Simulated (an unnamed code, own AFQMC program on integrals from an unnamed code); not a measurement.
# SiGeH (doublet): quantum Monte Carlo beside coupled cluster at distance Si1–Ge2 = 7.401 Å, cc-pVDZ

How near does AFQMC come to the top of the ladder for SiGeH (doublet)?

Program: unnamed code, Gaussian basis, and an in-house AFQMC program on its integrals; all values are calculated. Level of theory: cc-pVDZ, frozen cores. These are calculated values, not measurements.

Plan: PBE (unrestricted); r2SCAN (unrestricted); PBE0 (unrestricted); B3LYP (unrestricted); wB97M-V (unrestricted); B2PLYP (unrestricted); CCSD(T) on UHF; CCSDT(Q) on UHF; Phaseless AFQMC, CISD trial on UHF; Phaseless AFQMC, first-order trial on UHF; Free-projection AFQMC, CISD trial on UHF; CCSDT(Q) on ROHF; Phaseless AFQMC, CISD trial on ROHF; Free-projection AFQMC, CISD trial on ROHF.

9 further runs of the same task are left out: 1 for a known fault of the program, 8 that didn't finish.

### Step 1. The system

The geometry derives from a PBE0/def2-TZVP stationary point (not a proven minimum). One bond is set to the value named and the two fragments are kept rigid. No spin-orbit coupling is included. The filled d shell of Ge may be among the frozen orbitals whatever the setting's name suggests; the logs give the count.

3 atoms, charge 0, spin multiplicity 2.

Atoms are counted from 1 here; the program's logs count them from 0.

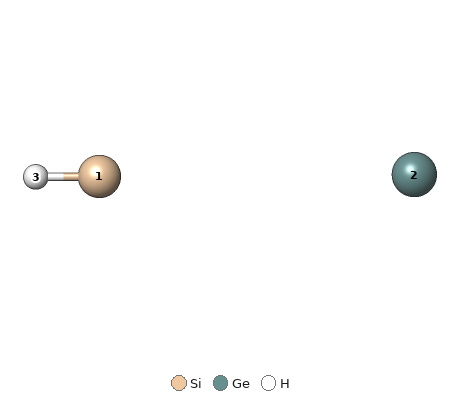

The structure; silicon light orange, germanium teal, hydrogen white; atoms are numbered from 1 in the order of the file.

### Step 2. PBE (unrestricted)

File in.yaml:

```yaml
crystal:
  periodic: [false, false, false]
  atoms:
    - {symbol: Si, position_ang: [0.000000, 0.000000, 1.968530]}
    - {symbol: Ge, position_ang: [0.000000, 0.000000, -5.432470]}
    - {symbol: H, position_ang: [0.000000, 0.000000, 3.463940]}
basis:
  gaussian: {orbitals: cc-pVDZ}
magnetization: {spin_polarized: true, initial_magnetization: 1}
hamiltonian: {xc: {name: PBE}}
output: {orbitals: {seedname: orbitals}}
```

Launch:

```sh
$ dft run in.yaml --threads 1 --pin off --events-out ev --progress --plain --max-ram 1382MiB
```

Output:

```text
Functional definition: PBE
  name "PBE"
  cite "Perdew, Burke & Ernzerhof, Phys. Rev. Lett. 77, 3865 (1996) doi:10.1103/PhysRevLett.77.3865"
  parent pbe
  parameter kappa = 0.804
  parameter beta = 0.06672455060314922
  exchange = pbe_x(kappa = kappa, mu = beta*pi^2/3)
  correlation = pbe_c(beta = beta)
560 factors; integrals over basis functions are off by at most 8.7e-4 eV
mean field evaluation 1: about -64365.3446 eV, gradient 2.4e1 eV
mean field evaluation 2: about -64155.1376 eV, gradient 6.6e1 eV
mean field evaluation 4: about -64256.3894 eV, gradient 5.4e1 eV
mean field evaluation 8: about -64391.6572 eV, gradient 7.0e0 eV
mean field evaluation 16: about -64392.7617 eV, gradient 2.6e-5 eV
mean field evaluation 32: about -64393.0774 eV, gradient 1.5e-1 eV
mean field evaluation 64: about -64393.0815 eV, gradient 7.1e-4 eV
mean field evaluation 96: about -64393.0813 eV, gradient 2.5e-2 eV
mean field evaluation 128: about -64392.7570 eV, gradient 4.2e-1 eV
mean field evaluation 160: about -64392.7286 eV, gradient 1.0e0 eV
mean field evaluation 192: about -64392.6281 eV, gradient 3.2e0 eV
mean field evaluation 224: about -64393.0777 eV, gradient 5.1e-2 eV
mean field -64393.08147465 eV, -2366.4020969953 hartree, gradient 1.6e-6 eV, S^2 1.755941; 19 other end points of the search recorded, 0 dependent functions left out
reference -64393.08151888 eV, -2366.4020986205 hartree; 24, 23 occupied and 26, 27 virtual orbitals, 560 factors
Total energy: -64393.08151888 eV, -2366.4020986205 hartree
```

It took 21 s on 1 thread of Arm Neoverse V2, shared host.

From the report: ⟨S²⟩ of the determinant 1.756 (pure doublet: 0.75). The determinant is far from a pure spin state, so its energy mixes those of several spin states (harmless only where they are near-degenerate, as at dissociation).

### Step 3. r2SCAN (unrestricted)

Changes to in.yaml since step 2:

```diff
@@ -9,3 +9,2 @@
 magnetization: {spin_polarized: true, initial_magnetization: 1}
-hamiltonian: {xc: {name: PBE}}
-output: {orbitals: {seedname: orbitals}}
+hamiltonian: {xc: {name: r2SCAN}}
```

Launched as before.

Output, cut to the lines that bear on the results:

```text
Functional definition: r2SCAN
  name "r2SCAN"
  cite "Furness, Kaplan, Ning, Perdew & Sun, J. Phys. Chem. Lett. 11, 8208 (2020) doi:10.1021/acs.jpclett.0c02405"
  cite "Furness, Kaplan, Ning, Perdew & Sun, J. Phys. Chem. Lett. 11, 9248 (2020) doi:10.1021/acs.jpclett.0c03077"
  parent r2scan
[...]
560 factors; integrals over basis functions are off by at most 8.7e-4 eV
[...]
mean field -64404.53353999 eV, -2366.8229526340 hartree, gradient 1.8e-6 eV, S^2 1.762308; 16 other end points of the search recorded, 0 dependent functions left out
reference -64404.53355476 eV, -2366.8229531766 hartree; 24, 23 occupied and 26, 27 virtual orbitals, 560 factors
Total energy: -64404.53355476 eV, -2366.8229531766 hartree
```

Run time: 50 s. Hardware: 1 thread of Arm Neoverse V2, shared host.

From the report: ⟨S²⟩ of the determinant 1.762 (pure doublet: 0.75). The determinant is far from a pure spin state, so its energy mixes those of several spin states (harmless only where they are near-degenerate, as at dissociation).

### Step 4. PBE0 (unrestricted)

Changes to in.yaml since step 3:

```diff
@@ -9,2 +9,3 @@
 magnetization: {spin_polarized: true, initial_magnetization: 1}
-hamiltonian: {xc: {name: r2SCAN}}
+hamiltonian: {xc: {name: PBE0}}
+output: {orbitals: {seedname: orbitals}}
```

Launched as before.

Output, cut to the lines that bear on the results:

```text
Functional definition: PBE0
  name "PBE0"
  cite "Adamo & Barone, J. Chem. Phys. 110, 6158 (1999) doi:10.1063/1.478522"
  cite "Perdew, Burke & Ernzerhof, Phys. Rev. Lett. 77, 3865 (1996) doi:10.1103/PhysRevLett.77.3865"
  parent pbe
[...]
560 factors; integrals over basis functions are off by at most 8.7e-4 eV
[...]
mean field -64395.35290177 eV, -2366.4855704022 hartree, gradient 1.4e-6 eV, S^2 1.758558; 9 other end points of the search recorded, 0 dependent functions left out
reference -64395.35293494 eV, -2366.4855716210 hartree; 24, 23 occupied and 26, 27 virtual orbitals, 560 factors
Total energy: -64395.35293494 eV, -2366.4855716210 hartree
```

Run time: 16 s. Hardware: 1 thread of Arm Neoverse V2, shared host.

From the report: ⟨S²⟩ of the determinant 1.759 (pure doublet: 0.75). The determinant is far from a pure spin state, so its energy mixes those of several spin states (harmless only where they are near-degenerate, as at dissociation).

### Step 5. B3LYP (unrestricted)

Changes to in.yaml since step 4:

```diff
@@ -9,3 +9,2 @@
 magnetization: {spin_polarized: true, initial_magnetization: 1}
-hamiltonian: {xc: {name: PBE0}}
-output: {orbitals: {seedname: orbitals}}
+hamiltonian: {xc: {name: B3LYP}}
```

Same command.

Output, cut to the lines that bear on the results:

```text
Functional definition: B3LYP
  name "B3LYP"
  cite "Stephens, Devlin, Chabalowski & Frisch, J. Phys. Chem. 98, 11623 (1994) doi:10.1021/j100096a001"
  cite "Becke, Phys. Rev. A 38, 3098 (1988) doi:10.1103/PhysRevA.38.3098"
  cite "Lee, Yang & Parr, Phys. Rev. B 37, 785 (1988) doi:10.1103/PhysRevB.37.785"
  cite "Vosko, Wilk & Nusair, Can. J. Phys. 58, 1200 (1980) doi:10.1139/p80-159"
[...]
560 factors; integrals over basis functions are off by at most 8.7e-4 eV
[...]
mean field -64407.78789860 eV, -2366.9425481068 hartree, gradient 7.8e-6 eV, S^2 1.755854; 14 other end points of the search recorded, 0 dependent functions left out
reference -64407.78817371 eV, -2366.9425582168 hartree; 24, 23 occupied and 26, 27 virtual orbitals, 560 factors
Total energy: -64407.78817371 eV, -2366.9425582168 hartree
```

It took 21 s on 1 thread of Arm Neoverse V2, shared host.

From the report: ⟨S²⟩ of the determinant 1.756 (pure doublet: 0.75). The determinant is far from a pure spin state, so its energy mixes those of several spin states (harmless only where they are near-degenerate, as at dissociation).

### Step 6. wB97M-V (unrestricted)

Changes to in.yaml since step 5:

```diff
@@ -9,2 +9,3 @@
 magnetization: {spin_polarized: true, initial_magnetization: 1}
-hamiltonian: {xc: {name: B3LYP}}
+hamiltonian: {xc: {name: wB97M-V}}
+output: {orbitals: {seedname: orbitals}}
```

Launched as before.

Output, cut to the lines that bear on the results:

```text
Functional definition: wB97M-V
  name "wB97M-V"
  cite "Mardirossian & Head-Gordon, J. Chem. Phys. 144, 214110 (2016) doi:10.1063/1.4952647"
  cite "Becke, J. Chem. Phys. 107, 8554 (1997) doi:10.1063/1.475007"
  cite "Vydrov & Van Voorhis, J. Chem. Phys. 133, 244103 (2010) doi:10.1063/1.3521275"
  # Of w^i u^j: cxij and so on, Table III.
[...]
  gx(w, u) = 1 - cx + cx01*u + cx10*w
  gss(w, u) = css00 + css04*u^4 + css10*w + css20*w^2 + css43*w^4*u^3
  gos(w, u) = cos00 + cos10*w + (cos20 + cos21*u)*w^2 + (cos60 + cos61*u)*w^6
[...]
      + integral(e_c_pw_mod_opposite_spin*gos(b97_w_opposite, b97_u_opposite)) + vv10(b, c)
560 factors; integrals over basis functions are off by at most 8.7e-4 eV
165 factors; integrals over basis functions are off by at most 1.2e-5 eV
[...]
mean field -64402.23208709 eV, -2366.7383757999 hartree, gradient 3.3e-6 eV, S^2 1.753641; 8 other end points of the search recorded, 0 dependent functions left out
reference -64402.23212986 eV, -2366.7383773716 hartree; 24, 23 occupied and 26, 27 virtual orbitals, 560 factors
Total energy: -64402.23212986 eV, -2366.7383773716 hartree
```

Run time: 2.3 min. Hardware: 1 thread of Arm Neoverse V2, shared host; peak memory 0.26 GiB.

From the report: ⟨S²⟩ of the determinant 1.754 (pure doublet: 0.75). The determinant is far from a pure spin state, so its energy mixes those of several spin states (harmless only where they are near-degenerate, as at dissociation).

### Step 7. B2PLYP (unrestricted)

Changes to in.yaml since step 6:

```diff
@@ -9,3 +9,3 @@
 magnetization: {spin_polarized: true, initial_magnetization: 1}
-hamiltonian: {xc: {name: wB97M-V}}
-output: {orbitals: {seedname: orbitals}}
+hamiltonian: {xc: {name: B2PLYP}}
+correlation: {electrons: outside_noble_gas}
```

Same command.

Output, cut to the lines that bear on the results:

```text
Functional definition: B2PLYP
  name "B2PLYP"
  cite "Grimme, J. Chem. Phys. 124, 034108 (2006) doi:10.1063/1.2148954"
  cite "Becke, Phys. Rev. A 38, 3098 (1988) doi:10.1103/PhysRevA.38.3098"
  cite "Lee, Yang & Parr, Phys. Rev. B 37, 785 (1988) doi:10.1103/PhysRevB.37.785"
[...]
560 factors; integrals over basis functions are off by at most 8.7e-4 eV
[...]
mean field -64390.23874488 eV, -2366.2976286029 hartree, gradient 5.9e-9 eV, S^2 1.761166; 15 other end points of the search recorded, 0 dependent functions left out
19 core orbitals not correlated: weight in the atoms' cores, before any rotation towards them, 1.000 or more for the frozen orbitals, at most 0.000 for the correlated occupied ones
reference -64390.23891857 eV, -2366.2976349861 hartree; 5, 4 occupied and 26, 27 virtual orbitals, 560 factors
second order -3.66187711 eV of doubles, -0.00000000 eV of singles
Total energy: -64391.22762539 eV, -2366.3339692916 hartree
```

It took 36 s on 1 thread of Arm Neoverse V2, shared host.

From the report: ⟨S²⟩ of the determinant 1.761 (pure doublet: 0.75). The determinant is far from a pure spin state, so its energy mixes those of several spin states (harmless only where they are near-degenerate, as at dissociation).

### Step 8. CCSD(T) on UHF

Changes to in.yaml since step 7:

```diff
@@ -9,3 +9,2 @@
 magnetization: {spin_polarized: true, initial_magnetization: 1}
-hamiltonian: {xc: {name: B2PLYP}}
-correlation: {electrons: outside_noble_gas}
+correlation: {method: ccsd_t, electrons: outside_noble_gas, hamiltonian_folder: ham}
```

Same command.

Output, cut to the lines that bear on the results:

```text
Functional definition: HF
  name "HF"
  cite "Fock, Z. Phys. 61, 126 (1930) doi:10.1007/BF01340294"
  parent pbe
[...]
560 factors; integrals over basis functions are off by at most 8.7e-4 eV
[...]
mean field -64347.32688674 eV, -2364.7206469030 hartree, gradient 2.1e-6 eV, S^2 1.775004; 31 other end points of the search recorded, 0 dependent functions left out
determinant -64347.32688674 eV, -2364.7206469030 hartree, with singles and doubles -64351.28145075 eV, -2364.8659744498 hartree
determinant -64347.32304251 eV, -2364.7205056302 hartree, with singles and doubles -64351.27877850 eV, -2364.8658762464 hartree
determinant -64347.32203836 eV, -2364.7204687282 hartree, with singles and doubles -64351.27792048 eV, -2364.8658447148 hartree
determinant -64346.94134388 eV, -2364.7064784641 hartree, with singles and doubles -64350.91382086 eV, -2364.8524643005 hartree
[...]
determinant -64347.32203836 eV, -2364.7204687282 hartree, with singles and doubles -64351.27814871 eV, -2364.8658531021 hartree
determinant -64346.94134388 eV, -2364.7064784641 hartree, with singles and doubles -64350.94195308 eV, -2364.8534981407 hartree
determinant -64346.93740343 eV, -2364.7063336554 hartree, with singles and doubles -64350.93926314 eV, -2364.8533992873 hartree
determinant -64346.93637203 eV, -2364.7062957521 hartree, with singles and doubles -64350.93839992 eV, -2364.8533675642 hartree
19 core orbitals not correlated: weight in the atoms' cores, before any rotation towards them, 1.000 or more for the frozen orbitals, at most 0.000 for the correlated occupied ones
reference -64347.32688674 eV, -2364.7206469030 hartree; 5, 4 occupied and 26, 27 virtual orbitals, 560 factors
second order -2.85579434 eV of doubles, -0.00000000 eV of singles
cycle   1  -3.95479841 eV  change   -5.5e-6 eV  update   1.7e-6
perturbative correction -0.06407744 eV, -0.0023548024 hartree
Total energy: -64351.34576259 eV, -2364.8683378663 hartree
```

Run time: 22 s. Hardware: 1 thread of Arm Neoverse V2, shared host.

From the report: ⟨S²⟩ of the determinant 1.775 (pure doublet: 0.75); correlation -4.0189 eV; T1 0.013; largest double amplitude 0.10. The determinant is far from a pure spin state, so its energy mixes those of several spin states (harmless only where they are near-degenerate, as at dissociation).

This run also writes the integrals to the folder ham.

### Step 9. CCSDT(Q) on UHF

Changes to in.yaml since step 8:

```diff
@@ -9,2 +9,2 @@
 magnetization: {spin_polarized: true, initial_magnetization: 1}
-correlation: {method: ccsd_t, electrons: outside_noble_gas, hamiltonian_folder: ham}
+correlation: {method: ccsdt_q, electrons: outside_noble_gas}
```

The command is unchanged.

Output:

```text
Functional definition: HF
  name "HF"
  cite "Fock, Z. Phys. 61, 126 (1930) doi:10.1007/BF01340294"
  parent pbe
  exchange = exact_x
  correlation = 0
893 factors; integrals over basis functions are off by at most 2.2e-7 eV
mean field evaluation 1: about -64322.1215 eV, gradient 1.6e1 eV
mean field evaluation 2: about -64322.1233 eV, gradient 1.6e1 eV
mean field evaluation 4: about -64277.2868 eV, gradient 3.5e1 eV
mean field evaluation 8: about -64342.2455 eV, gradient 8.0e0 eV
mean field evaluation 16: about -64346.9404 eV, gradient 1.4e-1 eV
mean field evaluation 32: about -64346.9414 eV, gradient 7.2e-6 eV
mean field evaluation 64: about -64347.3248 eV, gradient 2.0e-1 eV
mean field evaluation 96: about -64347.3220 eV, gradient 5.5e-3 eV
mean field evaluation 128: about -64347.3206 eV, gradient 4.0e-1 eV
mean field evaluation 160: about -64347.3231 eV, gradient 4.8e-6 eV
mean field evaluation 192: about -64347.3253 eV, gradient 2.9e-2 eV
mean field evaluation 224: about -64346.9294 eV, gradient 8.8e-1 eV
mean field evaluation 256: about -64347.3220 eV, gradient 1.0e-5 eV
mean field evaluation 288: about -64347.3219 eV, gradient 3.6e-3 eV
mean field evaluation 320: about -64347.3231 eV, gradient 2.2e-6 eV
mean field evaluation 352: about -64347.3232 eV, gradient 1.6e-1 eV
mean field evaluation 384: about -64346.9335 eV, gradient 3.3e-1 eV
mean field evaluation 416: about -64346.9364 eV, gradient 2.4e-4 eV
mean field evaluation 448: about -64346.9414 eV, gradient 2.6e-4 eV
mean field evaluation 480: about -64346.9364 eV, gradient 1.6e-3 eV
mean field evaluation 512: about -64346.9414 eV, gradient 1.4e-3 eV
mean field evaluation 544: about -64345.6337 eV, gradient 2.9e-2 eV
mean field evaluation 576: about -64345.6434 eV, gradient 5.5e-2 eV
mean field evaluation 608: about -64345.6408 eV, gradient 5.7e-2 eV
mean field evaluation 640: about -64347.3265 eV, gradient 7.6e-2 eV
mean field evaluation 672: about -64347.3207 eV, gradient 2.0e-1 eV
mean field evaluation 704: about -64346.9412 eV, gradient 1.6e-1 eV
mean field evaluation 736: about -64346.9373 eV, gradient 6.6e-2 eV
mean field evaluation 768: about -64346.9374 eV, gradient 1.4e-2 eV
mean field evaluation 800: about -64346.9364 eV, gradient 8.9e-4 eV
mean field evaluation 832: about -64346.3839 eV, gradient 2.6e-4 eV
mean field evaluation 864: about -64345.6436 eV, gradient 9.4e-4 eV
mean field evaluation 896: about -64347.3218 eV, gradient 1.1e-1 eV
mean field evaluation 928: about -64346.9412 eV, gradient 5.8e-2 eV
mean field evaluation 960: about -64346.9369 eV, gradient 1.1e-1 eV
mean field evaluation 992: about -64346.9412 eV, gradient 6.0e-2 eV
mean field evaluation 1024: about -64346.9362 eV, gradient 5.8e-2 eV
mean field evaluation 1056: about -64346.9363 eV, gradient 1.2e-1 eV
mean field evaluation 1088: about -64345.6373 eV, gradient 3.7e-1 eV
mean field evaluation 1120: about -64345.6409 eV, gradient 1.1e-1 eV
mean field evaluation 1152: about -64345.6297 eV, gradient 3.4e-1 eV
mean field evaluation 1184: about -64347.3234 eV, gradient 9.6e-2 eV
mean field evaluation 1216: about -64347.3220 eV, gradient 3.2e-3 eV
mean field evaluation 1248: about -64346.9413 eV, gradient 2.5e-2 eV
mean field evaluation 1280: about -64346.9364 eV, gradient 1.5e-2 eV
mean field evaluation 1312: about -64346.9374 eV, gradient 2.7e-2 eV
mean field evaluation 1344: about -64346.9373 eV, gradient 5.7e-2 eV
mean field evaluation 1376: about -64345.6408 eV, gradient 1.2e-1 eV
mean field evaluation 1408: about -64345.6333 eV, gradient 9.5e-2 eV
mean field evaluation 1440: about -64345.6408 eV, gradient 5.7e-2 eV
mean field evaluation 1472: about -64347.3220 eV, gradient 6.1e-6 eV
mean field -64347.32689766 eV, -2364.7206473044 hartree, gradient 2.7e-6 eV, S^2 1.775004; 31 other end points of the search recorded, 0 dependent functions left out
determinant -64347.32689766 eV, -2364.7206473044 hartree, with singles and doubles -64351.28147330 eV, -2364.8659752786 hartree
determinant -64347.32305414 eV, -2364.7205060574 hartree, with singles and doubles -64351.27880187 eV, -2364.8658771053 hartree
determinant -64347.32204999 eV, -2364.7204691556 hartree, with singles and doubles -64351.27794390 eV, -2364.8658455755 hartree
determinant -64346.94135466 eV, -2364.7064788605 hartree, with singles and doubles -64350.91384321 eV, -2364.8524651218 hartree
determinant -64346.93741489 eV, -2364.7063340766 hartree, with singles and doubles -64350.91105763 eV, -2364.8523627538 hartree
determinant -64346.93638349 eV, -2364.7062961733 hartree, with singles and doubles -64350.91018354 eV, -2364.8523306314 hartree
determinant -64346.38389918 eV, -2364.6859927493 hartree, with singles and doubles -64349.74041921 eV, -2364.8093425854 hartree
determinant -64346.37895983 eV, -2364.6858112316 hartree, with singles and doubles -64349.73658099 eV, -2364.8092015332 hartree
determinant -64345.64358129 eV, -2364.6587865688 hartree, with singles and doubles -64350.15426468 eV, -2364.8245511258 hartree
determinant -64345.64147746 eV, -2364.6587092543 hartree, with singles and doubles -64350.15295028 eV, -2364.8245028227 hartree
determinant -64345.63368306 eV, -2364.6584228154 hartree, with singles and doubles -64350.14911307 eV, -2364.8243618075 hartree
determinant -64345.03774337 eV, -2364.6365224356 hartree, with singles and doubles -64349.00231185 eV, -2364.7822176401 hartree
determinant -64345.03768137 eV, -2364.6365201575 hartree, with singles and doubles -64349.00231439 eV, -2364.7822177335 hartree
determinant -64345.03417404 eV, -2364.6363912652 hartree, with singles and doubles -64348.99816758 eV, -2364.7820653411 hartree
determinant -64347.32689766 eV, -2364.7206473044 hartree, with singles and doubles -64351.28170185 eV, -2364.8659836776 hartree
determinant -64347.32305414 eV, -2364.7205060574 hartree, with singles and doubles -64351.27903004 eV, -2364.8658854906 hartree
determinant -64347.32204999 eV, -2364.7204691556 hartree, with singles and doubles -64351.27817176 eV, -2364.8658539493 hartree
determinant -64346.94135466 eV, -2364.7064788605 hartree, with singles and doubles -64350.94197537 eV, -2364.8534989597 hartree
determinant -64346.93741489 eV, -2364.7063340766 hartree, with singles and doubles -64350.93928602 eV, -2364.8534001280 hartree
determinant -64346.93638349 eV, -2364.7062961733 hartree, with singles and doubles -64350.93842249 eV, -2364.8533683938 hartree
19 core orbitals not correlated: weight in the atoms' cores, before any rotation towards them, 1.000 or more for the frozen orbitals, at most 0.000 for the correlated occupied ones
reference -64347.32689766 eV, -2364.7206473044 hartree; 5, 4 occupied and 26, 27 virtual orbitals, 893 factors
second order -2.85581590 eV of doubles, -0.00000000 eV of singles
cycle   1  -3.59562326 eV  change   -7.4e-1 eV  update   8.1e-2
cycle   2  -4.00658954 eV  change   -4.1e-1 eV  update   3.7e-2
cycle   3  -4.03924080 eV  change   -3.3e-2 eV  update   9.7e-3
cycle   4  -4.04262473 eV  change   -3.4e-3 eV  update   2.7e-3
cycle   5  -4.04029342 eV  change    2.3e-3 eV  update   1.1e-3
cycle   6  -4.04032868 eV  change   -3.5e-5 eV  update   4.2e-4
cycle   7  -4.04078352 eV  change   -4.5e-4 eV  update   1.5e-4
cycle   8  -4.04068826 eV  change    9.5e-5 eV  update   5.8e-5
cycle   9  -4.04063842 eV  change    5.0e-5 eV  update   2.8e-5
cycle  10  -4.04064111 eV  change   -2.7e-6 eV  update   1.5e-5
cycle  11  -4.04064319 eV  change   -2.1e-6 eV  update   7.7e-6
cycle  12  -4.04065078 eV  change   -7.6e-6 eV  update   4.8e-6
cycle  13  -4.04065068 eV  change    9.9e-8 eV  update   3.2e-6
cycle  14  -4.04064727 eV  change    3.4e-6 eV  update   2.1e-6
cycle  15  -4.04064670 eV  change    5.6e-7 eV  update   1.4e-6
cycle  16  -4.04064657 eV  change    1.3e-7 eV  update   1.4e-6
cycle  17  -4.04064694 eV  change   -3.7e-7 eV  update   1.9e-6
cycle  18  -4.04064715 eV  change   -2.0e-7 eV  update   2.7e-6
cycle  19  -4.04064708 eV  change    7.1e-8 eV  update   4.7e-6
cycle  20  -4.04064707 eV  change    3.5e-9 eV  update   5.5e-6
cycle  21  -4.04064707 eV  change    3.5e-9 eV  update   2.9e-6
cycle  22  -4.04064708 eV  change   -1.3e-8 eV  update   7.5e-7
perturbative correction -0.00191346 eV, -0.0000703184 hartree
Total energy: -64351.36945821 eV, -2364.8692086642 hartree
```

Run time: 35 s. Hardware: 1 thread of Arm Neoverse V2, shared host.

From the report: ⟨S²⟩ of the determinant 1.775 (pure doublet: 0.75); correlation -4.0426 eV; T1 0.013; largest double amplitude 0.10. The determinant is far from a pure spin state, so its energy mixes those of several spin states (harmless only where they are near-degenerate, as at dissociation).

(Part 1 of 2 ends here.)
